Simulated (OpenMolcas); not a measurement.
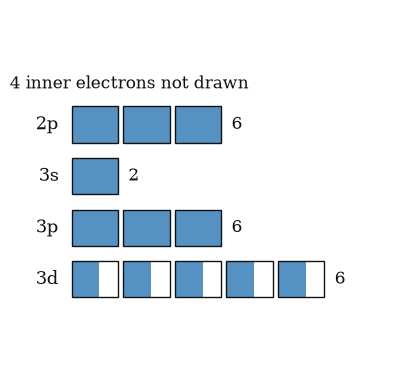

The outer shells of the leading configuration of the lowest level: a box for each of the 2l + 1 orbitals, shaded by the share of the shell that is filled, with the electron count at the right.

# Run report: Ni⁴⁺, multiconfigurational calculation (part 1 of 2)

- system: Ni⁴⁺, among 2 point charges of −1.5 e at 1.97 Å, linear (D∞h), whose field is part of the energies.
- method: state-averaged CASSCF, active space 6 electrons in the shell 3d, basis ANO-RCC-VTZP, DKH2 scalar Hamiltonian, spin-orbit coupling by RASSI with atomic mean-field integrals (OpenMolcas)

**The input**
```
&GATEWAY
Coord
1

Ni 0.0 0.0 0.0
Basis=ANO-RCC-VTZP
Group=XYZ
NoMove
AngMom=0.0 0.0 0.0
AMFI
XField
1 Angstrom 0
0.000000 0.000000 1.970000 -1.500000
&SEWARD
&RASSCF
FileOrb=start.orb
Symmetry=1
Spin=5
nActEl=6 0 0
Inactive=3 6
Ras2=5 0
CIRoot=5 5 1
SDav=5
CIMx=300
Iter=120 100
PrWF=0.3
OrbListing=Nothing
MaxOrb=0
>>> COPY $Project.JobIph JOB001
&RASSCF
FileOrb=start.orb
Symmetry=1
Spin=3
nActEl=6 0 0
Inactive=3 6
Ras2=5 0
CIRoot=45 45 1
SDav=45
CIMx=300
Iter=120 100
PrWF=0.3
OrbListing=Nothing
MaxOrb=0
>>> COPY $Project.JobIph JOB002
&RASSCF
FileOrb=start.orb
Symmetry=1
Spin=1
nActEl=6 0 0
Inactive=3 6
Ras2=5 0
CIRoot=50 50 1
SDav=50
CIMx=300
Iter=120 100
PrWF=0.3
OrbListing=Nothing
MaxOrb=0
>>> COPY $Project.JobIph JOB003
&RASSI
NrOfJobIphs=3 5 45 50
1 2 3 4 5
1 2 3 4 5 6 7 8 9 10 11 12 13 14 15 16 17 18 19 20 21 22 23 24 25 26 27
28 29 30 31 32 33 34 35 36 37 38 39 40 41 42 43 44 45
1 2 3 4 5 6 7 8 9 10 11 12 13 14 15 16 17 18 19 20 21 22 23 24 25 26 27
28 29 30 31 32 33 34 35 36 37 38 39 40 41 42 43 44 45 46 47 48 49 50
IphNames
JOB001
JOB002
JOB003
EJob
SpinOrbit
DIPRint=1.0
SOCoupling=1000.0
Subsets=2
Property=9
'ANGMOM' 1 'ANGMOM' 2 'ANGMOM' 3 'MLTPL  1' 1 'MLTPL  1' 2 'MLTPL  1' 3
'AMFI' 1 'AMFI' 2 'AMFI' 3
SOProperty=3
'ANGMOM' 1 'ANGMOM' 2 'ANGMOM' 3
```

The file start.orb holds starting orbitals from an earlier step. A driver script formed the levels outside the program, from RASSI's spin-orbit matrix and the active-space energies, averaged over the components of each term or state.

Hardware: 1 thread of AMD EPYC (Zen 3), 64 GiB of memory available, shared host.

Run as:
```bash
OMP_NUM_THREADS=1 MOLCAS_MEM=1689 MOLCAS_PROJECT=a pymolcas a.inp > a.log  # once for each step of the input, in one work folder
```

**The program's output (extracts)**
```
--- SEWARD ---
Basis set label: NI.ANO-RCC...6S5P3D2F1G.

      Electronic valence basis set:
      ------------------
      Associated Effective Charge  28.000000 au
      Associated Actual Charge     28.000000 au
      Nuclear Model: Point charge

      Shell  nPrim  nBasis  Cartesian Spherical Contaminant
         s      21       6        X
         p      15       5        X
         d      10       3                 X
         f       6       2                 X
         g       4       1                 X
                  Relativistic Douglas-Kroll-Hess integrals:
                    - DKH order of Hamiltonian: 2
                    - DKH order of Properties : 0
                  Atomic mean-field integrals
--- RASSCF ---
Wave function specifications:
      -----------------------------

      Number of closed shell electrons          18
      Number of electrons in active shells       6
      Max number of holes in RAS1 space          0
      Max nr of electrons in RAS3 space          0
      Number of inactive orbitals                9
      Number of active orbitals                  5
      Number of secondary orbitals              45
      Spin quantum number                      2.0
      State symmetry                             1
Orbital specifications:
      -----------------------

      Symmetry species                           1   2
                                                ag  au
      Frozen orbitals                            0   0
      Inactive orbitals                          3   6
      Active orbitals                            5   0
      RAS1 orbitals                              0   0
      RAS2 orbitals                              5   0
      RAS3 orbitals                              0   0
      Secondary orbitals                        22  23
      Deleted orbitals                           0   0
      Number of basis functions                 30  29
      Number of CSFs                             5
      Number of root(s) required                 5
      Iter CI   SX   CI       RASSCF       Energy    max ROT     max BLB   max BLB  Level Ln srch  Step   QN
          iter iter root      energy       change     param      element    value   shift minimum  type update
 Nr of preliminary CI iterations:   1
      Total energies have been shifted. Add                -1000.00 au
        1   1    9    0  -517.32805697    0.00E+00  -2.12E-01*   6  14 1  8.98E-01*  0.00   0.00    SX    NO
        2   1   10    0  -518.19394441   -8.66E-01*  4.72E-02    5  11 2  4.13E-01*  0.00   0.00    SX    NO
        3   1    9    0  -518.26933208   -7.54E-02* -3.05E-02    6  12 2 -1.46E-01*  0.00   0.00    SX    NO
        4   1    9    0  -518.28113970   -1.18E-02* -1.80E-02    5  11 2  9.37E-02*  0.00   0.00    SX    NO
        5   1    9    0  -518.28487056   -3.73E-03* -6.69E-03    6  12 2 -5.33E-02*  0.00   0.63    QN   YES
        6   1    7    0  -518.28689928   -2.03E-03*  3.03E-04    6  12 2 -1.68E-03*  0.00   1.04    QN   YES
        7   1    5    0  -518.28690200   -2.72E-06* -5.13E-06    4  10 2  4.44E-05   0.00   1.00    QN   YES
        8   1    4    0  -518.28690200   -1.24E-09   6.71E-07    5  11 2  6.88E-06   0.00   1.10    QN   YES
      Convergence after  8 iterations
        9   1    4    0  -518.28690200   -2.41E-11   6.71E-07    6  12 2 -1.25E-07   0.00   1.10    QN   YES
      Natural orbitals and occupation numbers for root  1
      sym 1:   1.000000   1.000000   1.000000   1.000000   2.000000
      Natural orbitals and occupation numbers for root  2
      sym 1:   2.000000   1.000000   1.000000   1.000000   1.000000
      Natural orbitals and occupation numbers for root  3
      sym 1:   1.000000   2.000000   1.000000   1.000000   1.000000
::    RASSCF root number  1 Total energy:  -1518.30088978
::    RASSCF root number  2 Total energy:  -1518.30088978
::    RASSCF root number  3 Total energy:  -1518.28088651
::    RASSCF root number  4 Total energy:  -1518.28088651
::    RASSCF root number  5 Total energy:  -1518.27095744
--- RASSCF ---
Wave function specifications:
      -----------------------------

      Number of closed shell electrons          18
      Number of electrons in active shells       6
      Max number of holes in RAS1 space          0
      Max nr of electrons in RAS3 space          0
      Number of inactive orbitals                9
      Number of active orbitals                  5
      Number of secondary orbitals              45
      Spin quantum number                      1.0
      State symmetry                             1
Orbital specifications:
      -----------------------

      Symmetry species                           1   2
                                                ag  au
      Frozen orbitals                            0   0
      Inactive orbitals                          3   6
      Active orbitals                            5   0
      RAS1 orbitals                              0   0
      RAS2 orbitals                              5   0
      RAS3 orbitals                              0   0
      Secondary orbitals                        22  23
      Deleted orbitals                           0   0
      Number of basis functions                 30  29
      Number of CSFs                            45
      Number of root(s) required                45
      Iter CI   SX   CI       RASSCF       Energy    max ROT     max BLB   max BLB  Level Ln srch  Step   QN
          iter iter root      energy       change     param      element    value   shift minimum  type update
 Nr of preliminary CI iterations:   1
      Total energies have been shifted. Add                -1000.00 au
        1   1    8    0  -518.08316142    0.00E+00  -7.52E-03    6  14 1 -2.10E-02*  0.00   0.00    SX    NO
        2   1    8    0  -518.08369273   -5.31E-04*  2.42E-03    5  10 2 -1.52E-02*  0.00   0.00    SX    NO
        3   1    8    0  -518.08376948   -7.68E-05* -1.52E-03    5  10 2  7.11E-03*  0.00   0.00    SX    NO
        4   1    7    0  -518.08379516   -2.57E-05*  8.87E-04    4  11 2 -4.57E-03*  0.00   0.00    SX    NO
        5   1    7    0  -518.08380438   -9.22E-06*  3.34E-04    4  11 2  2.70E-03*  0.00   0.63    QN   YES
        6   1    3    0  -518.08380955   -5.17E-06*  7.53E-07    6  19 1  3.89E-06   0.00   1.00    QN   YES
        7   1    2    0  -518.08380955   -2.39E-11   8.69E-08    6  12 2 -6.92E-07   0.00   1.10    QN   YES
      Convergence after  7 iterations
        8   1    2    0  -518.08380955    1.59E-12   8.69E-08    3  11 1  1.63E-07   0.00   1.10    QN   YES
      Natural orbitals and occupation numbers for root  1
      sym 1:   1.331125   1.285427   0.766895   1.285427   1.331125
      Natural orbitals and occupation numbers for root  2
      sym 1:   1.348639   1.387807   0.850013   1.045684   1.367857
      Natural orbitals and occupation numbers for root  3
      sym 1:   1.348639   1.045684   0.850013   1.387807   1.367857
::    RASSCF root number  1 Total energy:  -1518.16137320
::    RASSCF root number  2 Total energy:  -1518.16100489
::    RASSCF root number  3 Total energy:  -1518.16100489
::    RASSCF root number  4 Total energy:  -1518.16029672
::    RASSCF root number  5 Total energy:  -1518.16029672
::    RASSCF root number  6 Total energy:  -1518.15993015
::    RASSCF root number  7 Total energy:  -1518.15993015
::    RASSCF root number  8 Total energy:  -1518.15640226
::    RASSCF root number  9 Total energy:  -1518.15640226
::    RASSCF root number 10 Total energy:  -1518.14917141
::    RASSCF root number 11 Total energy:  -1518.14917141
::    RASSCF root number 12 Total energy:  -1518.14537211
::    RASSCF root number 13 Total energy:  -1518.14228634
::    RASSCF root number 14 Total energy:  -1518.14228634
::    RASSCF root number 15 Total energy:  -1518.13705966
::    RASSCF root number 16 Total energy:  -1518.13705966
::    RASSCF root number 17 Total energy:  -1518.13637206
::    RASSCF root number 18 Total energy:  -1518.13637206
::    RASSCF root number 19 Total energy:  -1518.13132351
::    RASSCF root number 20 Total energy:  -1518.13132351
::    RASSCF root number 21 Total energy:  -1518.12902138
::    RASSCF root number 22 Total energy:  -1518.12118948
::    RASSCF root number 23 Total energy:  -1518.12048683
::    RASSCF root number 24 Total energy:  -1518.12048683
::    RASSCF root number 25 Total energy:  -1518.11953697
::    RASSCF root number 26 Total energy:  -1518.11953697
::    RASSCF root number 27 Total energy:  -1518.11745206
::    RASSCF root number 28 Total energy:  -1518.11745206
::    RASSCF root number 29 Total energy:  -1518.11547860
::    RASSCF root number 30 Total energy:  -1518.11547860
--- RASSCF ---
Wave function specifications:
      -----------------------------

      Number of closed shell electrons          18
      Number of electrons in active shells       6
      Max number of holes in RAS1 space          0
      Max nr of electrons in RAS3 space          0
      Number of inactive orbitals                9
      Number of active orbitals                  5
      Number of secondary orbitals              45
      Spin quantum number                      0.0
      State symmetry                             1
Orbital specifications:
      -----------------------

      Symmetry species                           1   2
                                                ag  au
      Frozen orbitals                            0   0
      Inactive orbitals                          3   6
      Active orbitals                            5   0
      RAS1 orbitals                              0   0
      RAS2 orbitals                              5   0
      RAS3 orbitals                              0   0
      Secondary orbitals                        22  23
      Deleted orbitals                           0   0
      Number of basis functions                 30  29
      Number of CSFs                            50
      Number of root(s) required                50
      Iter CI   SX   CI       RASSCF       Energy    max ROT     max BLB   max BLB  Level Ln srch  Step   QN
          iter iter root      energy       change     param      element    value   shift minimum  type update
 Nr of preliminary CI iterations:   1
      Total energies have been shifted. Add                -1000.00 au
        1   1    8    0  -517.98258830    0.00E+00   3.76E-03    6  14 1 -1.05E-02*  0.00   0.00    SX    NO
        2   1    8    0  -517.98272218   -1.34E-04*  1.19E-03    4  11 2 -7.63E-03*  0.00   0.00    SX    NO
        3   1    7    0  -517.98274129   -1.91E-05* -7.61E-04    4  11 2  3.58E-03*  0.00   0.00    SX    NO
        4   1    7    0  -517.98274779   -6.50E-06*  4.47E-04    6  12 2 -2.31E-03*  0.00   0.00    SX    NO
        5   1    7    0  -517.98275015   -2.36E-06* -1.69E-04    4  11 2  1.37E-03*  0.00   0.62    QN   YES
        6   1    3    0  -517.98275150   -1.35E-06*  2.92E-07    3  11 1  1.48E-06   0.00   1.00    QN   YES
        7   1    2    0  -517.98275150   -3.41E-12  -3.95E-08    6  12 2 -3.55E-07   0.00   2.50    QN   YES
      Convergence after  7 iterations
        8   1    2    0  -517.98275150   -2.05E-12  -3.95E-08    6  15 2 -8.04E-08   0.00   2.50    QN   YES
      Natural orbitals and occupation numbers for root  1
      sym 1:   1.505464   0.959164   1.070744   0.959164   1.505464
      Natural orbitals and occupation numbers for root  2
      sym 1:   1.487629   0.902078   0.965566   1.040345   1.604383
      Natural orbitals and occupation numbers for root  3
      sym 1:   1.487629   1.040345   0.965566   0.902078   1.604383
::    RASSCF root number  1 Total energy:  -1518.09922833
::    RASSCF root number  2 Total energy:  -1518.09858960
::    RASSCF root number  3 Total energy:  -1518.09858960
::    RASSCF root number  4 Total energy:  -1518.09675480
::    RASSCF root number  5 Total energy:  -1518.09675480
::    RASSCF root number  6 Total energy:  -1518.09372628
::    RASSCF root number  7 Total energy:  -1518.09372628
::    RASSCF root number  8 Total energy:  -1518.08914973
::    RASSCF root number  9 Total energy:  -1518.08914973
::    RASSCF root number 10 Total energy:  -1518.08563179
::    RASSCF root number 11 Total energy:  -1518.08563179
::    RASSCF root number 12 Total energy:  -1518.08223104
::    RASSCF root number 13 Total energy:  -1518.08223104
::    RASSCF root number 14 Total energy:  -1518.07753970
::    RASSCF root number 15 Total energy:  -1518.07753970
::    RASSCF root number 16 Total energy:  -1518.07537280
::    RASSCF root number 17 Total energy:  -1518.07537280
::    RASSCF root number 18 Total energy:  -1518.07503728
::    RASSCF root number 19 Total energy:  -1518.07503728
::    RASSCF root number 20 Total energy:  -1518.07472790
::    RASSCF root number 21 Total energy:  -1518.07248568
::    RASSCF root number 22 Total energy:  -1518.07248568
::    RASSCF root number 23 Total energy:  -1518.05166291
::    RASSCF root number 24 Total energy:  -1518.03201966
::    RASSCF root number 25 Total energy:  -1518.03201966
::    RASSCF root number 26 Total energy:  -1518.02316975
::    RASSCF root number 27 Total energy:  -1518.02150009
::    RASSCF root number 28 Total energy:  -1518.02150009
::    RASSCF root number 29 Total energy:  -1517.99868779
::    RASSCF root number 30 Total energy:  -1517.99359611
```

(Continued in part 2.) Outcome of the run: converged.

Cost: the OpenMolcas run behind this took 30 s (wall time) on one thread of AMD EPYC 7R13 (Zen 3). The machine was shared with other jobs.
